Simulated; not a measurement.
# Rb on the Al site in AlN: how the atoms around it move

Rb on the Al site in AlN, a crystal with space group P6₃mc: neutral, in a supercell of 72 atoms whose total spin moment was set to 2 μB. The atoms were relaxed with r²SCAN.

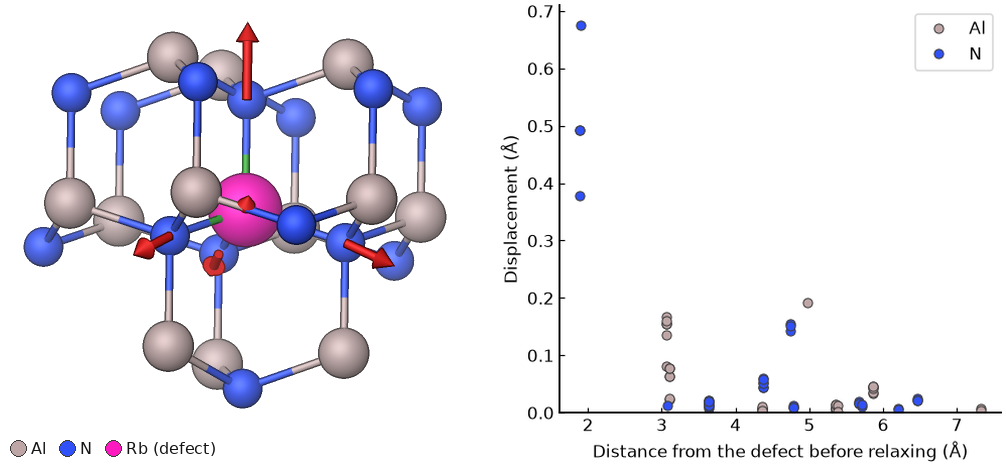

Left: the surroundings of the defect before relaxing, with arrows 2 times as long as the displacements. Right: how far each other atom moves.

The nearest neighbours of the Rb atom are four N. Their distance from it grows from 1.89 to 2.40 Å on average. They don't all do so alike: afterwards they lie between 2.36 and 2.46 Å away. Rb itself leaves the site's centre by 0.18 Å. The largest displacement of another atom is 0.68 Å; beyond 4.7 Å, half the shortest distance between a defect and its periodic image, no atom moves by more than 0.20 Å.

The run (relaxation of atoms, r2SCAN, spin-polarised, RbAl35N36, 72 atoms, k-mesh 1×1×1, cutoff 500 eV) took 8 min on 4 threads of Arm Neoverse V1, shared host.
